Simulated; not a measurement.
# Rb2CdSe2O6 (R-3m): G0W0 against the exchange fraction of its start, part 2 of 2

Wanted: the sensitivity of G0W0 for Rb2CdSe2O6 (R-3m) to the exact-exchange fraction.

G0W0 on a series of starts, plane waves, PAW. Known limits of the many-body steps: not at the basis limit; d shell near the gap, gap tends to lie low; no spin-orbit coupling.

So far. Step 5 (Start PBE with 30 % screened exact exchange): Against the run with 4×4×4 mesh, 783 empty bands, screening to 150 eV, PAW set soft_1 files on PBE with 15 % screened exact exchange, the gap moves by +0.49 eV, while the start moved by +0.97 eV.

### 6. Start PBE with 40 % screened exact exchange

This step: G0W0 on PBE with a share 0.4 of screened exact exchange (omega 0.2078 1/A), plane waves, PAW; PAW set soft_1.

input.yaml

```yaml
crystal:
  lattice:
    - [2.87515, 1.6599686265, 6.5561666667]
    - [-2.87515, 1.6599686265, 6.5561666667]
    - [0.0, -3.3199372529, 6.5561666667]
  atoms:
    - { symbol: Rb, position: [0.8022665693, 0.8022665693, 0.8022665693] }
    - { symbol: Rb, position: [0.1977334307, 0.1977334307, 0.1977334307] }
    - { symbol: Cd, position: [0.0, 0.0, 0.0] }
    - { symbol: Se, position: [0.6258540386, 0.6258540386, 0.6258540386] }
    - { symbol: Se, position: [0.3741459614, 0.3741459614, 0.3741459614] }
    - { symbol: O, position: [0.7448088786, 0.27651698, 0.7448088786] }
    - { symbol: O, position: [0.7448088786, 0.7448088786, 0.27651698] }
    - { symbol: O, position: [0.27651698, 0.7448088786, 0.7448088786] }
    - { symbol: O, position: [0.2551911214, 0.72348302, 0.2551911214] }
    - { symbol: O, position: [0.72348302, 0.2551911214, 0.2551911214] }
    - { symbol: O, position: [0.2551911214, 0.2551911214, 0.72348302] }
kpoints:
  mp_grid: { grid: [4, 4, 4] }
hamiltonian:
  xc:
    exchange: pbe
    correlation: pbe
    exx: { coeff: 0.4, omega: 0.2078 }
  pseudopotentials: { kind: paw, paw: { folder: soft_1 } }
scf:
  occupations: { method: fixed }
gw:
  n_empty_bands: 783
  ecut_chi: 150.0
  qp_bands: [v3, c3]
  qp_kpoints: band_edges
  screening: { model: contour_deformation }
```

Started as:

```console
$ dft run input.yaml --threads 4 --pin off --max-ram 138240MiB --backend cuda --events-out ev --progress --plain --runs-dir out --devices 1 --max-vram 26GiB
```

Numbers of over 12 decimals in the logs are rounded to 6 here.

The log of the run:

```text
GPUs: using 1 of 1 available (devices: 1).
[...]
GPU FFT provider: cuFFT
GPU libraries: cuBLAS 13.8.2, cuFFT 12.4.0, cuSOLVER 12.3.4
Crystal: 11 atoms, lattice volume = 187.742 Å³
Basis set: ecut = 420 eV, 3717 PW (Γ)
Bands: 64, of which v1, the nominal top of the filled ones, is band 53 counted from 1 (52 counted from 0)
Symmetry: 12 space group operations
[...]
k-points: 13 of 64
[...]
1    51      3.5018   -27.5717     3.6125   -24.1410  0.8103     3.6834     3.6837  root
     1    52      3.5442   -22.8209     2.5186   -20.0184  0.8253     3.2597     3.2603  root
[...]
12    53      3.8840   -23.5225     2.5026   -20.7832  0.8253     3.6469     3.6474  root
    12    54     10.8257   -10.0665    -3.8775   -14.5073  0.8653    11.3904    11.3889  root
    12    55     11.0422    -9.8873    -3.1666   -13.8404  0.8549    11.8317    11.8287  root
    12    56     11.0422    -9.8873    -3.1666   -13.8404  0.8549    11.8317    11.8287  root
[key lines of the parts left out:]
Free energy (F): -29147.157661 eV
Fermi energy:    3.995455 eV
```

Wall time 3.3 min (1 × NVIDIA H100 80GB HBM3 (shared by 3 runs) with 4 threads of AMD EPYC 7R13 (Zen 3), shared host); peak memory 4 GiB.

This step gave:

```
bands summed                                 : 836
RPA ε∞ on this mesh (eigenvalues)            : 2.232, 2.582, 2.582
plane waves in the screening matrix          : 781
G0W0 gap on the mesh                         : 7.120 eV
k of the valence top                         : 0.25, -0.5, -0.25
k of the conduction bottom                   : 0, 0, 0
starting gap on the mesh                     : 6.454 eV
least direct G0W0 gap on the computed points : 7.254 eV
```

Against the run with 4×4×4 mesh, 783 empty bands, screening to 150 eV, PAW set soft_1 files on PBE with 30 % screened exact exchange, the gap moves by +0.30 eV, while the start moved by +0.66 eV.

### 7. Start PBE with 90 % screened exact exchange

This step: G0W0 on PBE with a share 0.9 of screened exact exchange (omega 0.2078 1/A), plane waves, PAW; PAW set soft_1.

input.yaml: that of step 6 with these lines changed.

```diff
@@ -23,3 +23,3 @@
     correlation: pbe
-    exx: { coeff: 0.4, omega: 0.2078 }
+    exx: { coeff: 0.9, omega: 0.2078 }
   pseudopotentials: { kind: paw, paw: { folder: soft_1 } }
```

The log of the run:

```text
GPUs: using 1 of 1 available (devices: 1).
[...]
GPU FFT provider: cuFFT
GPU libraries: cuBLAS 13.8.2, cuFFT 12.4.0, cuSOLVER 12.3.4
Crystal: 11 atoms, lattice volume = 187.742 Å³
Basis set: ecut = 420 eV, 3717 PW (Γ)
Bands: 64, of which v1, the nominal top of the filled ones, is band 53 counted from 1 (52 counted from 0)
Symmetry: 12 space group operations
[...]
k-points: 13 of 64
[...]
1    51      0.8427   -27.5651     2.9268   -26.7746  0.8576     2.9614     2.9791  root
     1    52      1.4417   -22.6572     1.8915   -21.9410  0.8721     2.6125     2.6171  root
[...]
12    53      1.7941   -23.3054     1.8999   -22.6198  0.8718     3.0037     3.0084  root
    12    54     11.9231    -8.7261    -2.8681   -11.8389  0.8935    12.1681    12.1679  root
    12    55     11.9231    -8.7261    -2.8681   -11.8389  0.8935    12.1681    12.1679  root
    12    56     12.3292    -9.1629    -3.4885   -12.3928  0.8992    12.0708    12.0706  root
[key lines of the parts left out:]
Free energy (F): -29169.660017 eV
Fermi energy:    1.861253 eV
```

It took 4.4 min on 1 × NVIDIA H100 80GB HBM3 (shared by 3 runs) with 4 threads; peak memory 3.5 GiB.

This step gave:

- bands summed: 836
- RPA ε∞ on this mesh (eigenvalues): 1.923, 2.119, 2.119
- plane waves in the screening matrix: 781
- G0W0 gap on the mesh: 8.463 eV
- k of the valence top: 0.25, -0.5, -0.25
- k of the conduction bottom: 0, 0, 0
- starting gap on the mesh: 9.456 eV
- least direct G0W0 gap on the computed points: 8.533 eV

Against the run with 4×4×4 mesh, 783 empty bands, screening to 150 eV, PAW set soft_1 files on PBE with 40 % screened exact exchange, the gap moves by +1.34 eV, while the start moved by +3.00 eV.

### 8. The series

All with 4×4×4 mesh, 783 empty bands, screening to 150 eV, PAW set soft_1 files. The hybrids mix exact exchange into PBE, at short range alone; the row at zero is PBE. Times are wall times on 1 × NVIDIA H100 80GB HBM3 (shared by 3 runs) with 4 threads of AMD EPYC 7R13 (Zen 3), shared host, good to a factor of about two.

| exact-exchange fraction | starting gap (eV) | G0W0 gap (eV) | shift (eV) | mean RPA ε∞ | time |
| --- | --- | --- | --- | --- | --- |
| 0 | 3.88 | 5.80 | +1.92 | 3.10 | 1.8 min |
| 0.05 | 4.19 | 5.98 | +1.79 | 2.99 | 3.5 min |
| 0.15 | 4.82 | 6.33 | +1.51 | 2.81 | 3 min |
| 0.3 | 5.79 | 6.81 | +1.03 | 2.59 | 3.2 min |
| 0.4 | 6.45 | 7.12 | +0.67 | 2.47 | 3.3 min |
| 0.9 | 9.46 | 8.46 | −0.99 | 2.05 | 4.4 min |

How the two edges are built up, in eV (the quasiparticle level is the starting level plus Σx plus Σc less Vxc):

| run | edge | start | Σx | Σc | Vxc | Z | QP |
| --- | --- | --- | --- | --- | --- | --- | --- |
| PBE | valence top | 5.61 | -24.47 | 3.46 | -19.95 | 0.76 | 4.55 |
| PBE | conduction bottom | 9.49 | -10.02 | -4.05 | -14.93 | 0.83 | 10.36 |
| PBE with 90 % screened exact exchange | valence top | 1.86 | -23.37 | 1.95 | -22.66 | 0.87 | 3.11 |
| PBE with 90 % screened exact exchange | conduction bottom | 11.78 | -7.94 | -3.33 | -11.06 | 0.90 | 11.57 |

For a hybrid start, Vxc holds its share of exact exchange. Where G0W0 reorders the edges (PBE with 90 % screened exact exchange), the two states listed lie further apart at the start than the starting gap.

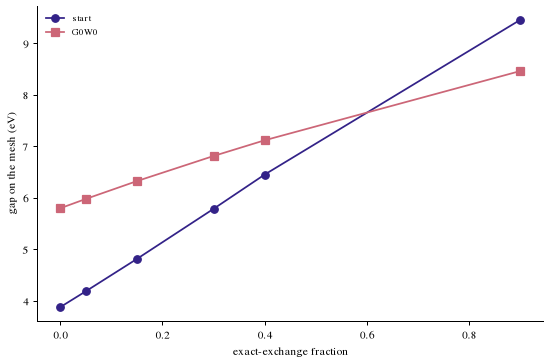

Starting and G0W0 gaps against the exact-exchange fraction.

### 9. Results

* PBE: start 3.88 eV, G0W0 5.80 eV
* PBE with 5 % screened exact exchange: start 4.19 eV, G0W0 5.98 eV
* PBE with 15 % screened exact exchange: start 4.82 eV, G0W0 6.33 eV
* PBE with 30 % screened exact exchange: start 5.79 eV, G0W0 6.81 eV
* PBE with 40 % screened exact exchange: start 6.45 eV, G0W0 7.12 eV
* PBE with 90 % screened exact exchange: start 9.46 eV, G0W0 8.46 eV
* known limits: not at the basis limit; d shell near the gap, gap tends to lie low; no spin-orbit coupling

What this shows: From 0 to 0.9 the starting gap changes by +5.57 eV and the G0W0 gap by +2.66 eV, while the mean ε∞ goes from 3.10 to 2.05. Bands and cutoff are finite, so the gap is not at the basis limit. The miss can reach some tenths of an eV and take either sign; the mesh is an error of its own. A d shell, filled or nearly so, lies near the gap. One-shot GW converges very slowly in bands there, not always from below, and on a semilocal start the gap tends to come out low; starts rich in exact exchange can overshoot instead. The many-body steps are scalar-relativistic: spin-orbit coupling is not in them.

[Paths, hosts, dates, memory and timing lines, banners, echoed tables and standing remarks are left out of the program output.]

[Logs are printed without paths, hosts, clocks, repeated set-up lines and the standing remarks that a program may print on its own settings, such as how far it seeks lower states.]

[Runs of the session that timed out or met a known fault of the program may be left out.]

[Cells called generated may have been cut or substituted from an entry of the Crystallography Open Database or the Materials Project.]

[Hosts, paths, dates, database ids (printed as entryN), source tags and the programs' standing remarks are cut or masked in the printed files.]
